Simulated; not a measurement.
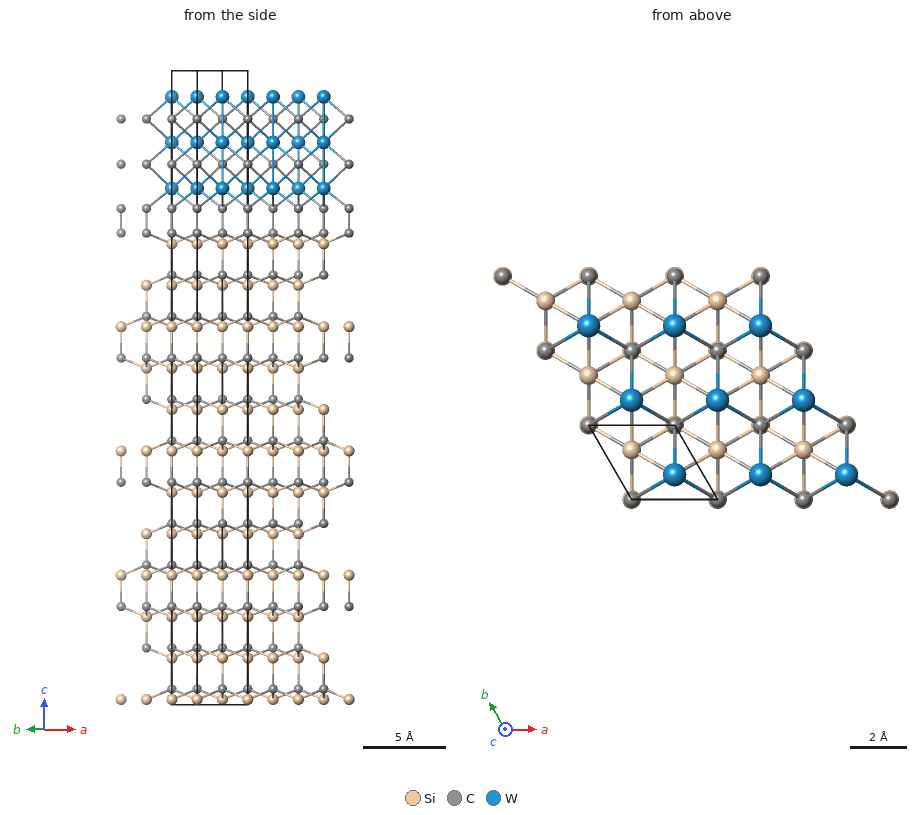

A ball-and-stick picture of a periodic stack of two materials, seen from the side and from above; the box is the simulation cell in a reduced setting, and 3×3 cells are drawn in the plane (a layer on the cell's face shows at both ends).

Give the two components and their Miller indices.

Answer. SiC (0 0 1) (P6_3mc, 24 atoms) and WC (0 0 1) (P-6m2, 6 atoms).

Give the in-plane cell and the period of the stack.

Answer. The in-plane vectors are 3.10 and 3.10 Å long, those of SiC, to which WC is strained; the stack repeats after 38.8 Å.

The atoms and the stacking vector were relaxed with DFT PBE, scalar-relativistic, plane waves, PAW, the in-plane cell held. The two parents, named as they started, are listed structures, not always the stable forms, and thin layers can change their stacking on relaxation.

Timing: the PBE cell relaxation behind this (30 atoms in its input) needed 41 s of wall time on 8 threads of AMD EPYC 9R45 (Zen 5), with a peak memory of 1.9 GiB. The host was shared, and the program was a development build.
